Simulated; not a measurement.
```
Cu Au
1.0
     3.91823    0.00000    0.00000
     0.00000    3.91823    0.00000
     0.00000    0.00000    3.91823
Cu Au
1 3
Direct
  0.00000 0.00000 0.00000
  0.00000 0.50000 0.50000
  0.50000 0.00000 0.50000
  0.50000 0.50000 0.00000
```

Space group Pm-3m; computed pressure about 3 GPa in this cell; computed without spin polarisation.

Computed with DFT LDA, scalar-relativistic, plane waves, PAW.

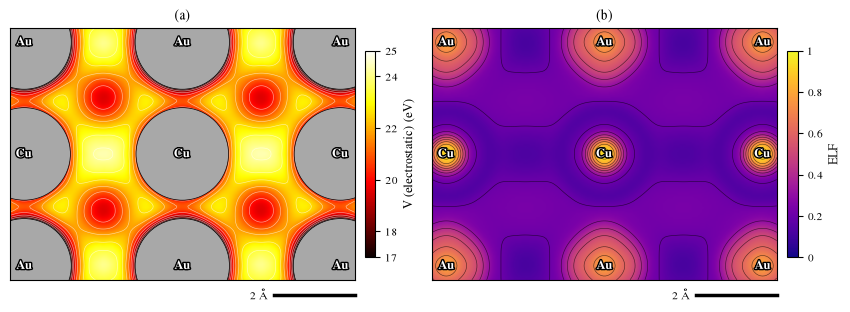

CuAu3. (a) electrostatic potential (local pseudopotential plus Hartree) felt by an electron; (b) electron localisation function on the (101) plane of the conventional cell. Grey discs cover the atomic cores in the potential map.

In a PAW calculation such maps are meaningful between the atoms, not at the nuclei.

Interpret the plot.

The section cuts through Cu and Au sites.
Cu–Au (2.77 Å): the ELF is about 0.20 at the midpoint: no shared electron pair shows on this line.
The features right at Cu and Au lie inside the PAW spheres, where the map follows smoothed inner orbitals and isn't to be read closely.
Outside the cores the potential energy rises away from the atoms and is highest about 1.9 Å from the nearest atoms; its zero is arbitrary.

Cost: a run of the LDA cell relaxation behind this (4 atoms in its input) needed 53 s of wall time on one thread of Arm Neoverse V1, with a peak memory of 0.41 GiB. The command was `dft run input.yaml --threads 1 --pin off --max-ram 3072MiB --backend cpu --events-out ev --progress --plain --runs-dir out`. The host was shared with other jobs. The program was a development build.
